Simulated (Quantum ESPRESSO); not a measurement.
# Hf (Im-3m): from the cell to the phonon bands

How does Hf (Im-3m) vibrate, and is this structure a minimum?

Main program and level: Quantum ESPRESSO 7.5; DFT PBE, scalar-relativistic, plane waves, PseudoDojo norm-conserving pseudopotentials.

This is not the structure that Hf takes at ambient pressure and room temperature (hexagonal, No. 194); it is a model or a phase of other conditions.

## (1) The starting structure

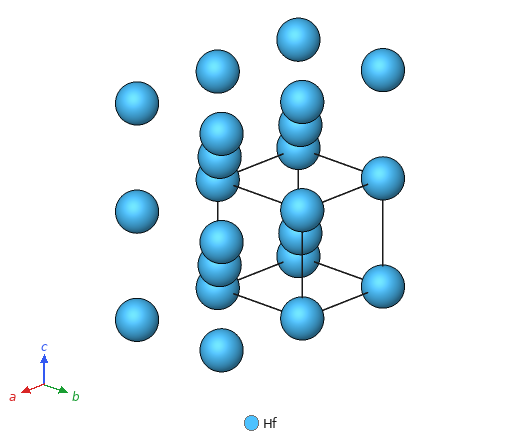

The cell as given, from a free direction (hafnium blue). 2×1×2 cells are drawn. This picture shows the conventional cell, with its axes. Some periodic images of atoms are drawn too.

Structure file:

```cif
data_structure
_symmetry_space_group_name_H-M 'P 1'
_symmetry_Int_Tables_number 1
_cell_length_a 3.1264
_cell_length_b 3.1264
_cell_length_c 3.1264
_cell_angle_alpha 70.529
_cell_angle_beta 109.471
_cell_angle_gamma 70.529
_cell_volume 23.52
loop_
_atom_site_label
_atom_site_type_symbol
_atom_site_fract_x
_atom_site_fract_y
_atom_site_fract_z
_atom_site_occupancy
Hf1 Hf 0.00000 0.00000 0.00000 1
```

## (2) A probe with smearing

Before anything dear is run, a loose run with smearing shows whether this is a metal and how far the cell is from rest.

File probe.in:

```
&CONTROL
  calculation = 'scf'
  prefix      = 'x'
  outdir      = './tmp'
  pseudo_dir  = './pseudo'
  tprnfor     = .true.
  tstress     = .true.
  verbosity   = 'high'
/
&SYSTEM
  ibrav       = 0
  nat         = 1
  ntyp        = 1
  ecutwfc     = 64.0
  occupations = 'smearing'
  smearing    = 'gaussian'
  degauss     = 0.01
/
&ELECTRONS
  conv_thr         = 1.0d-07
  mixing_beta      = 0.7
  electron_maxstep = 100
/
ATOMIC_SPECIES
 Hf    178.4900  Hf.upf
CELL_PARAMETERS angstrom
     1.805000000    1.805000000    1.805000000
    -1.805000000    1.805000000    1.805000000
    -1.805000000   -1.805000000    1.805000000
ATOMIC_POSITIONS crystal
 Hf     0.000000000   0.000000000   0.000000000
K_POINTS automatic
 8 8 8 0 0 0
```

Launch:

```console
$ OMP_NUM_THREADS=1 mpirun -n 4 pw.x -nk 4 -in probe.in > probe.out
```

The program printed:

```text
[banners, grids, parts of the stress and lines that vanish by symmetry left out]
Program PWSCF v.7.5
     Message from routine setup:
     using ibrav=0 with symmetry is DISCOURAGED, use correct ibrav instead
[...]
kinetic-energy cutoff     =      64.0000  Ry
     charge density cutoff     =     256.0000  Ry
     scf convergence threshold =      1.0E-07
[...]
Exchange-correlation= PBE
                           (   1   4   3   4   0   0   0)
[...]
48 Sym. Ops., with inversion, found
[...]
(     0          1          0      )
                  (     0          0          1      )
[...]
( -0.0000000  1.0000000 -0.0000000 )
                  ( -0.0000000 -0.0000000  1.0000000 )
[...]
(     1         -1          1      )
                  (     1          0          0      )
[...]
(  1.0000000  0.0000000 -0.0000000 )
                  ( -0.0000000 -1.0000000 -0.0000000 )
[...]
(     1          0          0      )
                  (     0          0         -1      )
[...]
( -1.0000000 -0.0000000 -0.0000000 )
                  (  0.0000000  1.0000000 -0.0000000 )
[...]
number of k points=    29  Gaussian smearing, width (Ry)=  0.0100
[...]
End of self-consistent calculation
[...]
the Fermi energy is    13.4912 ev
!    total energy              =    -112.81402353 Ry
[...]
convergence has been achieved in   5 iterations
[...]
atom    1 type  1   force =     0.00000000    0.00000000    0.00000000
[...]
Total force =     0.000000     Total SCF correction =     0.000000
[...]
total   stress  (Ry/bohr**3)                   (kbar)     P=      -51.47
[...]
XML data file, charge density, pseudopotentials, collected wavefunctions

   JOB DONE.
```

Run time: 1.5 s. Hardware: 4 MPI ranks of Arm Neoverse V2, shared host; 5.7 s of CPU time.

Numbers from this step:

```yaml
volume_per_atom: 23.52 Å³
pressure: -5.147 GPa
gap_on_the_k_mesh: 0 eV
```

No gap opens on this mesh, so smearing is kept; the start stands at -5.1 GPa.

## (3) Relaxing the cell and atoms

The relaxation runs at a cutoff a fifth above that of the response, since stress converges more slowly with the basis than frequencies do. Forces and stress are brought to rest with tight thresholds.

File relax.in:

```
&CONTROL
  calculation   = 'vc-relax'
  prefix        = 'x'
  outdir        = './tmp'
  pseudo_dir    = './pseudo'
  tprnfor       = .true.
  tstress       = .true.
  forc_conv_thr = 2.0d-05
  etot_conv_thr = 1.0d-07
  nstep         = 40
/
&SYSTEM
  ibrav       = 0
  nat         = 1
  ntyp        = 1
  ecutwfc     = 77
  occupations = 'smearing'
  smearing    = 'mv'
  degauss     = 0.02
/
&ELECTRONS
  conv_thr         = 1.0d-11
  mixing_beta      = 0.7
  electron_maxstep = 100
/
&IONS
/
&CELL
  press_conv_thr = 0.2
/
ATOMIC_SPECIES
 Hf    178.4900  Hf.upf
CELL_PARAMETERS angstrom
     1.805000000    1.805000000    1.805000000
    -1.805000000    1.805000000    1.805000000
    -1.805000000   -1.805000000    1.805000000
ATOMIC_POSITIONS crystal
 Hf     0.000000000   0.000000000   0.000000000
K_POINTS automatic
 14 14 14 0 0 0
```

Launch:

```console
$ OMP_NUM_THREADS=1 mpirun -n 4 pw.x -nk 4 -in relax.in > relax.out
```

The program printed:

```text
[banners, grids, parts of the stress and lines that vanish by symmetry left out]
[banner, memory and clock lines left out]
Program PWSCF v.7.5

[...]
kinetic-energy cutoff     =      77.0000  Ry
     charge density cutoff     =     308.0000  Ry
     scf convergence threshold =      1.0E-11
[...]
energy convergence thresh.=      1.0E-07
     force convergence thresh. =      2.0E-05
     press convergence thresh. =      2.0E-01
     Exchange-correlation= PBE
                           (   1   4   3   4   0   0   0)
[...]
48 Sym. Ops., with inversion, found
[...]
number of k points=   104  Marzari-Vanderbilt smearing, width (Ry)=  0.0200
[...]
End of self-consistent calculation
[...]
the Fermi energy is    13.4776 ev
!    total energy              =    -112.81288537 Ry
[...]
convergence has been achieved in   7 iterations
[...]
atom    1 type  1   force =     0.00000000    0.00000000    0.00000000
     Total force =     0.000000     Total SCF correction =     0.000000
[...]
total   stress  (Ry/bohr**3)                   (kbar)     P=      -49.40
[...]
number of bfgs steps    =   0
[...]
CELL_PARAMETERS (angstrom)
[...]
ATOMIC_POSITIONS (crystal)
Hf               0.0000000000        0.0000000000        0.0000000000
[...]
New effective cutoffs (rho, wfc):  312.30   78.31
[...]
End of self-consistent calculation
[...]
the Fermi energy is    13.8744 ev
!    total energy              =    -112.81392158 Ry
[...]
convergence has been achieved in   6 iterations
[...]
atom    1 type  1   force =     0.00000000    0.00000000    0.00000000
     Total force =     0.000000     Total SCF correction =     0.000000
[...]
total   stress  (Ry/bohr**3)                   (kbar)     P=      -27.09
[...]
number of bfgs steps    =   1
[...]
CELL_PARAMETERS (angstrom)
[...]
ATOMIC_POSITIONS (crystal)
Hf               0.0000000000        0.0000000000        0.0000000000
[...]
New effective cutoffs (rho, wfc):  318.58   79.88
[...]
End of self-consistent calculation
[...]
the Fermi energy is    14.3547 ev
!    total energy              =    -112.81432191 Ry
[...]
convergence has been achieved in   7 iterations
[...]
atom    1 type  1   force =     0.00000000    0.00000000    0.00000000
     Total force =     0.000000     Total SCF correction =     0.000000
[...]
total   stress  (Ry/bohr**3)                   (kbar)     P=        1.84
[...]
number of bfgs steps    =   2
[...]
CELL_PARAMETERS (angstrom)
[...]
ATOMIC_POSITIONS (crystal)
Hf               0.0000000000        0.0000000000        0.0000000000
[...]
New effective cutoffs (rho, wfc):  318.19   79.78
[...]
End of self-consistent calculation
[...]
the Fermi energy is    14.3242 ev
!    total energy              =    -112.81432360 Ry
[...]
convergence has been achieved in   6 iterations
[...]
atom    1 type  1   force =     0.00000000    0.00000000    0.00000000
     Total force =     0.000000     Total SCF correction =     0.000000
[...]
total   stress  (Ry/bohr**3)                   (kbar)     P=       -0.06
[...]
number of bfgs steps    =   3
[...]
small trust_radius: resetting bfgs history
[...]
CELL_PARAMETERS (angstrom)
[...]
ATOMIC_POSITIONS (crystal)
Hf               0.0000000000        0.0000000000        0.0000000000
[...]
New effective cutoffs (rho, wfc):  318.19   79.78
[...]
End of self-consistent calculation
[...]
the Fermi energy is    14.3247 ev
!    total energy              =    -112.81432361 Ry
[...]
convergence has been achieved in   3 iterations
[...]
atom    1 type  1   force =     0.00000000    0.00000000    0.00000000
     Total force =     0.000000     Total SCF correction =     0.000000
[...]
total   stress  (Ry/bohr**3)                   (kbar)     P=       -0.03
[...]
bfgs converged in   5 scf cycles and   4 bfgs steps
[...]
End of BFGS Geometry Optimization
     Final enthalpy           =    -112.8143236059 Ry
     File ./tmp/x.bfgs deleted, as requested
[...]
CELL_PARAMETERS (angstrom)
[...]
ATOMIC_POSITIONS (crystal)
Hf               0.0000000000        0.0000000000        0.0000000000
[...]
Final scf calculation at the relaxed structure.
[...]
kinetic-energy cutoff     =      77.0000  Ry
     charge density cutoff     =     308.0000  Ry
     scf convergence threshold =      1.0E-13
[...]
press convergence thresh. =      2.0E-01
     Exchange-correlation= PBE
                           (   1   4   3   4   0   0   0)
[...]
48 Sym. Ops., with inversion, found
[...]
number of k points=   104  Marzari-Vanderbilt smearing, width (Ry)=  0.0200
[...]
c_bands:  1 eigenvalues not converged
     c_bands:  1 eigenvalues not converged
[...]
End of self-consistent calculation
[...]
the Fermi energy is    14.3247 ev
!    total energy              =    -112.81432107 Ry
[...]
convergence has been achieved in   9 iterations
[...]
atom    1 type  1   force =     0.00000000    0.00000000    0.00000000
     Total force =     0.000000     Total SCF correction =     0.000000
[...]
total   stress  (Ry/bohr**3)                   (kbar)     P=       -0.05
[...]
XML data file, charge density, pseudopotentials, collected wavefunctions
```

The job ended after 30 s (4 MPI ranks; 2 min of CPU time).

Step by step:

| step | energy less that of the first step (eV) | largest force (eV/Å) | pressure (GPa) | volume (Å³) |
| --- | --- | --- | --- | --- |
| 1 | 0.0000 | 0.0000 | -4.94 | 23.52 |
| 2 | -0.0141 | 0.0000 | -2.71 | 22.94 |
| 3 | -0.0195 | 0.0000 | 0.18 | 22.26 |
| 4 | -0.0196 | 0.0000 | -0.01 | 22.30 |
| 5 | -0.0196 | 0.0000 | 0.00 | 22.30 |
| 6 | -0.0195 | 0.0000 | -0.01 | 22.30 |

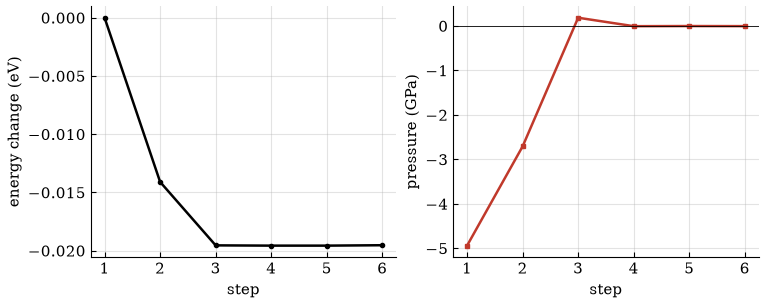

Energy and pressure along the relaxation.

| conventional cell, symmetrised | before | after | change |
| --- | --- | --- | --- |
| a (Å) | 3.610 | 3.546 | -1.8 % |
| b (Å) | 3.610 | 3.546 | -1.8 % |
| c (Å) | 3.610 | 3.546 | -1.8 % |
| volume (Å³/atom) | 23.52 | 22.30 | -5.2 % |

Final coordinates:

```xyz
1
Lattice="1.7732 1.7732 1.7732 -1.7732 1.7732 1.7732 -1.7732 -1.7732 1.7732" Properties=species:S:1:pos:R:3 pbc="T T T"
Hf    0.0000    0.0000    0.0000
```

The last row of the table of steps is pw.x's closing run on a basis chosen anew for the final cell, so its energy can jump.

Numbers from this step:

```
volume per atom : 22.30 Å³
pressure        : -0.005 GPa
```

The volume changes by -5.2 % from the cell with which this run began.

## (4) Ground state

Perturbation theory inherits every error of the wavefunctions, so the threshold is set near the limit of the arithmetic. Smearing stays on, as the first look found no gap above 0.3 eV.

File scf.in:

```
&CONTROL
  calculation = 'scf'
  prefix      = 'x'
  outdir      = './tmp'
  pseudo_dir  = './pseudo'
  tprnfor     = .true.
  tstress     = .true.
/
&SYSTEM
  ibrav       = 0
  nat         = 1
  ntyp        = 1
  ecutwfc     = 64.0
  occupations = 'smearing'
  smearing    = 'mv'
  degauss     = 0.02
/
&ELECTRONS
  conv_thr         = 1.0d-12
  mixing_beta      = 0.7
  electron_maxstep = 100
/
ATOMIC_SPECIES
 Hf    178.4900  Hf.upf
CELL_PARAMETERS angstrom
     1.773207626    1.773207626    1.773207626
    -1.773207626    1.773207626    1.773207626
    -1.773207626   -1.773207626    1.773207626
ATOMIC_POSITIONS crystal
 Hf     0.000000000   0.000000000   0.000000000
K_POINTS automatic
 16 16 16 0 0 0
```

Launch:

```console
$ OMP_NUM_THREADS=1 mpirun -n 4 pw.x -nk 4 -in scf.in > scf.out
```

The program printed:

```text
[banners, grids, parts of the stress and lines that vanish by symmetry left out]
[banner, memory and clock lines left out]
Program PWSCF v.7.5

[...]
kinetic-energy cutoff     =      64.0000  Ry
     charge density cutoff     =     256.0000  Ry
     scf convergence threshold =      1.0E-12
[...]
Exchange-correlation= PBE
                           (   1   4   3   4   0   0   0)
[...]
48 Sym. Ops., with inversion, found
[...]
number of k points=   145  Marzari-Vanderbilt smearing, width (Ry)=  0.0200
[...]
End of self-consistent calculation
[...]
the Fermi energy is    14.3299 ev
!    total energy              =    -112.81429926 Ry
[...]
convergence has been achieved in   8 iterations
[...]
atom    1 type  1   force =     0.00000000    0.00000000    0.00000000
     Total force =     0.000000     Total SCF correction =     0.000000
[...]
total   stress  (Ry/bohr**3)                   (kbar)     P=       -0.65
[...]
XML data file, charge density, pseudopotentials, collected wavefunctions
```

The job ended after 6.7 s (4 MPI ranks).

Read from the output:

* pressure: -0.065 GPa

The cell stands at -0.065 GPa, close enough for phonons.

(Continued in part 2 of 3.)

[Host names and launcher messages were left out of these logs when they were recorded.]

[Logs are printed without paths, hosts, clocks, repeated set-up lines and the standing remarks that a program may print on its own settings, such as how far it seeks lower states.]

[Hosts, paths, dates, database ids (printed as entryN), source tags and the programs' standing remarks are cut or masked in the printed files.]
